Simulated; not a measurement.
**C3H4ClSi radical: one molecule under many settings**

How do the results and run time of C3H4ClSi radical respond when the settings are drawn wide?

Program: an electronic-structure code, Gaussian basis. Level of theory: the settings change from run to run. These are calculated values, not measurements.

**1. The relaxed structure**

The structure was relaxed beforehand with PBE0-D4 in a triple-zeta def2 set.

SMILES `[C]#C[SiH](C)Cl`, 9 atoms, charge 0, spin multiplicity 2.

Atoms are counted from 1 here; the program's logs count them from 0.

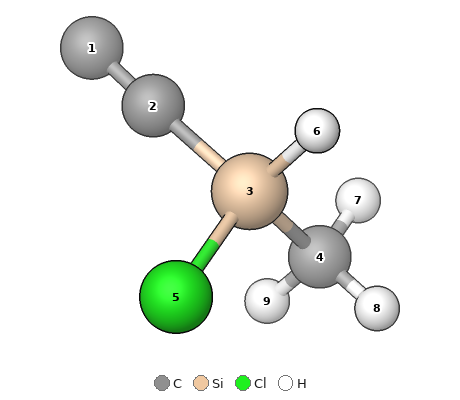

The geometry (carbon grey, silicon light orange, chlorine green, hydrogen white); atoms are numbered from 1 in the order of the file.

**2. B3LYP/aug-pcseg-2**

Options: D3(BJ) dispersion.

in.yaml

```yaml
crystal:
  periodic: [false, false, false]
  atoms:
    - {symbol: C, position_ang: [2.706567, -1.363582, 0.002669]}
    - {symbol: C, position_ang: [1.791478, -0.572803, -0.082278]}
    - {symbol: Si, position_ang: [0.377367, 0.581197, -0.146699]}
    - {symbol: C, position_ang: [-1.186786, -0.296413, 0.309828]}
    - {symbol: Cl, position_ang: [0.241499, 1.310621, -2.061506]}
    - {symbol: H, position_ang: [0.675087, 1.724079, 0.744325]}
    - {symbol: H, position_ang: [-1.108745, -0.693567, 1.324994]}
    - {symbol: H, position_ang: [-2.034885, 0.390227, 0.266127]}
    - {symbol: H, position_ang: [-1.372979, -1.126156, -0.374558]}
basis:
  gaussian: {orbitals: aug-pcseg-2}
magnetization: {spin_polarized: true, initial_magnetization: 1}
hamiltonian: {xc: {name: B3LYP}, dispersion: d3bj}
output: {forces: true}
```

Launch:

```bash
> dft run in.yaml --threads 4 --pin off --events-out ev --progress --plain --max-ram 10444MiB
```

Output (excerpt; [...] marks lines left out):

```text
Functional definition: B3LYP
  name "B3LYP"
  cite "Stephens, Devlin, Chabalowski & Frisch, J. Phys. Chem. 98, 11623 (1994) doi:10.1021/j100096a001"
  cite "Becke, Phys. Rev. A 38, 3098 (1988) doi:10.1103/PhysRevA.38.3098"
  cite "Lee, Yang & Parr, Phys. Rev. B 37, 785 (1988) doi:10.1103/PhysRevB.37.785"
  cite "Vosko, Wilk & Nusair, Can. J. Phys. 58, 1200 (1980) doi:10.1139/p80-159"
[...]
1525 factors; their error is unknown
[...]
mean field -23576.80785533 eV, -866.4317077489 hartree, gradient 1.6e-5 eV, S^2 0.772134; 4 other end points of the search recorded, 0 dependent functions left out
[...]
reference -23576.80818442 eV, -866.4317198428 hartree; 27, 26 occupied and 303, 304 virtual orbitals, 1525 factors
Total energy: -23577.23997455 eV, -866.4475878375 hartree
Atom 0 at     2.706567    -1.363582     0.002669 Å, force    -0.057594     0.037265     0.003279 eV/Å
Atom 1 at     1.791478    -0.572803    -0.082278 Å, force     0.096456    -0.058551    -0.007700 eV/Å
Atom 2 at     0.377367     0.581197    -0.146699 Å, force     0.084225     0.054244     0.265764 eV/Å
Atom 3 at    -1.186786    -0.296413     0.309828 Å, force    -0.108138    -0.054730     0.035912 eV/Å
Atom 4 at     0.241499     1.310621    -2.061506 Å, force    -0.015975     0.087782    -0.226062 eV/Å
Atom 5 at     0.675087     1.724079     0.744325 Å, force    -0.026259    -0.082450    -0.062601 eV/Å
Atom 6 at    -1.108745    -0.693567     1.324994 Å, force    -0.017012     0.019369    -0.062451 eV/Å
Atom 7 at    -2.034885     0.390227     0.266127 Å, force     0.042072    -0.051844     0.005941 eV/Å
Atom 8 at    -1.372979    -1.126156    -0.374558 Å, force     0.002225     0.048916     0.047919 eV/Å
Dipole moment:    -0.229704    -0.097451     0.267686 e Å
```

Run time: 34 s. Hardware: 4 threads of Arm Neoverse V2, shared host; peak memory 1.6 GiB.

Largest force 0.284 eV/Å, dipole 1.76 D, ⟨S²⟩ 0.772.

**3. BLYP/def2-mTZVPP**

Options: charge +1, multiplicity 1, D3(BJ) dispersion.

in.yaml, as its differences from that of step 2:

```diff
@@ -13,5 +13,5 @@
 basis:
-  gaussian: {orbitals: aug-pcseg-2}
-magnetization: {spin_polarized: true, initial_magnetization: 1}
-hamiltonian: {xc: {name: B3LYP}, dispersion: d3bj}
+  gaussian: {orbitals: def2-mTZVPP}
+total_charge: 1
+hamiltonian: {xc: {name: BLYP}, dispersion: d3bj}
 output: {forces: true}
```

Launched as before.

Output (excerpt; [...] marks lines left out):

```text
Functional definition: BLYP
  name "BLYP"
  cite "Becke, Phys. Rev. A 38, 3098 (1988) doi:10.1103/PhysRevA.38.3098"
  cite "Lee, Yang & Parr, Phys. Rev. B 37, 785 (1988) doi:10.1103/PhysRevB.37.785"
[...]
1290 factors; their error is unknown
[...]
mean field -23562.27997443 eV, -865.8978179731 hartree, gradient 6.8e-6 eV, S^2 0.000000; 14 other end points of the search recorded, 0 dependent functions left out
[...]
reference -23562.28034030 eV, -865.8978314188 hartree; 26, 26 occupied and 105, 105 virtual orbitals, 1290 factors
Total energy: -23562.80289471 eV, -865.9170349392 hartree
Atom 0 at     2.706567    -1.363582     0.002669 Å, force     3.610269    -2.395276     0.627963 eV/Å
Atom 1 at     1.791478    -0.572803    -0.082278 Å, force    -3.921363     1.831759    -0.913496 eV/Å
Atom 2 at     0.377367     0.581197    -0.146699 Å, force     1.440131     1.009378     0.415789 eV/Å
Atom 3 at    -1.186786    -0.296413     0.309828 Å, force    -1.461913    -1.130758     0.297198 eV/Å
Atom 4 at     0.241499     1.310621    -2.061506 Å, force    -0.075584     0.097071    -0.475216 eV/Å
Atom 5 at     0.675087     1.724079     0.744325 Å, force    -0.142757     0.206959     0.166528 eV/Å
Atom 6 at    -1.108745    -0.693567     1.324994 Å, force     0.389186     0.033571     0.277478 eV/Å
Atom 7 at    -2.034885     0.390227     0.266127 Å, force     0.031509     0.493676    -0.138157 eV/Å
Atom 8 at    -1.372979    -1.126156    -0.374558 Å, force     0.130522    -0.146380    -0.258086 eV/Å
Dipole moment:    -0.381102    -0.263773     0.332936 e Å
```

Wall time 6 s (4 threads of Arm Neoverse V2, shared host); peak memory 0.28 GiB.

Largest force 4.423 eV/Å.

**4. B3LYP5/pcseg-2**

This run has multiplicity 4, atoms shaken by 0.08 Å.

in.yaml

```yaml
crystal:
  periodic: [false, false, false]
  atoms:
    - {symbol: C, position_ang: [2.868430, -1.448237, -0.046437]}
    - {symbol: C, position_ang: [1.703821, -0.615413, 0.003461]}
    - {symbol: Si, position_ang: [0.282798, 0.620310, -0.272796]}
    - {symbol: C, position_ang: [-1.193668, -0.320356, 0.366142]}
    - {symbol: Cl, position_ang: [0.179220, 1.395417, -2.042714]}
    - {symbol: H, position_ang: [0.733219, 1.712829, 0.726741]}
    - {symbol: H, position_ang: [-1.103109, -0.677083, 1.359124]}
    - {symbol: H, position_ang: [-2.032479, 0.421065, 0.188034]}
    - {symbol: H, position_ang: [-1.282013, -1.141062, -0.231631]}
basis:
  gaussian: {orbitals: pcseg-2}
magnetization: {spin_polarized: true, initial_magnetization: 3}
hamiltonian: {xc: {name: B3LYP5}}
output: {forces: true}
```

The command is unchanged.

Output (excerpt; [...] marks lines left out):

```text
Functional definition: B3LYP5
  name "B3LYP5"
  cite "Stephens, Devlin, Chabalowski & Frisch, J. Phys. Chem. 98, 11623 (1994) doi:10.1021/j100096a001"
  cite "Becke, Phys. Rev. A 38, 3098 (1988) doi:10.1103/PhysRevA.38.3098"
  cite "Lee, Yang & Parr, Phys. Rev. B 37, 785 (1988) doi:10.1103/PhysRevB.37.785"
  cite "Vosko, Wilk & Nusair, Can. J. Phys. 58, 1200 (1980) doi:10.1139/p80-159"
[...]
1244 factors; their error is unknown
[...]
mean field -23566.62141612 eV, -866.0573630128 hartree, gradient 9.3e-6 eV, S^2 3.780242; 12 other end points of the search recorded, 0 dependent functions left out
[...]
reference -23566.62170851 eV, -866.0573737576 hartree; 28, 25 occupied and 186, 189 virtual orbitals, 1244 factors
Total energy: -23566.62170851 eV, -866.0573737576 hartree
Atom 0 at     2.868430    -1.448237    -0.046437 Å, force     0.786685    -0.332037    -0.327961 eV/Å
Atom 1 at     1.703821    -0.615413     0.003461 Å, force    -1.681201     0.816369     0.259775 eV/Å
Atom 2 at     0.282798     0.620310    -0.272796 Å, force     2.432132    -1.117057     4.046623 eV/Å
Atom 3 at    -1.193668    -0.320356     0.366142 Å, force    -0.375623     3.296710    -0.333613 eV/Å
Atom 4 at     0.179220     1.395417    -2.042714 Å, force    -0.471125     1.100012    -2.672374 eV/Å
Atom 5 at     0.733219     1.712829     0.726741 Å, force    -0.490587    -0.530518    -0.774145 eV/Å
Atom 6 at    -1.103109    -0.677083     1.359124 Å, force     0.023763     0.176072     1.108078 eV/Å
Atom 7 at    -2.032479     0.421065     0.188034 Å, force     0.502665    -1.171202     0.523353 eV/Å
Atom 8 at    -1.282013    -1.141062    -0.231631 Å, force    -0.726707    -2.238350    -1.829737 eV/Å
Dipole moment:    -0.735355     0.156725     0.104551 e Å
```

Wall time 26 s (4 threads of Arm Neoverse V2, shared host); peak memory 0.95 GiB.

Largest force 4.852 eV/Å, dipole 3.65 D, ⟨S²⟩ 3.780.

**5. wB97M-V/aug-cc-pVDZ**

This run has restricted open-shell orbitals.

in.yaml

```yaml
crystal:
  periodic: [false, false, false]
  atoms:
    - {symbol: C, position_ang: [2.706567, -1.363582, 0.002669]}
    - {symbol: C, position_ang: [1.791478, -0.572803, -0.082278]}
    - {symbol: Si, position_ang: [0.377367, 0.581197, -0.146699]}
    - {symbol: C, position_ang: [-1.186786, -0.296413, 0.309828]}
    - {symbol: Cl, position_ang: [0.241499, 1.310621, -2.061506]}
    - {symbol: H, position_ang: [0.675087, 1.724079, 0.744325]}
    - {symbol: H, position_ang: [-1.108745, -0.693567, 1.324994]}
    - {symbol: H, position_ang: [-2.034885, 0.390227, 0.266127]}
    - {symbol: H, position_ang: [-1.372979, -1.126156, -0.374558]}
basis:
  gaussian: {orbitals: aug-cc-pVDZ}
magnetization: {spin_polarized: false, initial_magnetization: 1}
hamiltonian: {xc: {name: wB97M-V}}
output: {forces: true}
```

Same command.

Output (excerpt; [...] marks lines left out):

```text
Functional definition: wB97M-V
  name "wB97M-V"
  cite "Mardirossian & Head-Gordon, J. Chem. Phys. 144, 214110 (2016) doi:10.1063/1.4952647"
  cite "Becke, J. Chem. Phys. 107, 8554 (1997) doi:10.1063/1.475007"
  cite "Vydrov & Van Voorhis, J. Chem. Phys. 133, 244103 (2010) doi:10.1063/1.3521275"
  # Of w^i u^j: cxij and so on, Table III.
[...]
  gx(w, u) = 1 - cx + cx01*u + cx10*w
  gss(w, u) = css00 + css04*u^4 + css10*w + css20*w^2 + css43*w^4*u^3
  gos(w, u) = cos00 + cos10*w + (cos20 + cos21*u)*w^2 + (cos60 + cos61*u)*w^6
[...]
      + integral(e_c_pw_mod_opposite_spin*gos(b97_w_opposite, b97_u_opposite)) + vv10(b, c)
1600 factors; integrals over basis functions are off by at most 1.1e-3 eV
695 factors; integrals over basis functions are off by at most 1.2e-5 eV
[...]
Total energy: -23571.03566273 eV, -866.2195835837 hartree
Atom 0 at     2.706567    -1.363582     0.002669 Å, force     0.691600    -0.607908     0.074922 eV/Å
Atom 1 at     1.791478    -0.572803    -0.082278 Å, force    -0.308985     0.306384    -0.076751 eV/Å
Atom 2 at     0.377367     0.581197    -0.146699 Å, force    -0.168248     0.108026     0.554002 eV/Å
Atom 3 at    -1.186786    -0.296413     0.309828 Å, force    -0.009780     0.019823    -0.016612 eV/Å
Atom 4 at     0.241499     1.310621    -2.061506 Å, force    -0.048824     0.226935    -0.604328 eV/Å
Atom 5 at     0.675087     1.724079     0.744325 Å, force     0.015640     0.057312     0.023880 eV/Å
Atom 6 at    -1.108745    -0.693567     1.324994 Å, force     0.009980    -0.067838     0.164721 eV/Å
Atom 7 at    -2.034885     0.390227     0.266127 Å, force    -0.144247     0.102013    -0.005783 eV/Å
Atom 8 at    -1.372979    -1.126156    -0.374558 Å, force    -0.037136    -0.144747    -0.114051 eV/Å
Dipole moment:    -0.222659    -0.108842     0.288572 e Å
```

Run time: 47 s. Hardware: 4 threads of Arm Neoverse V2, shared host; peak memory 0.9 GiB.

Largest force 0.924 eV/Å, dipole 1.83 D.

(Part 1 of 2 ends here.)
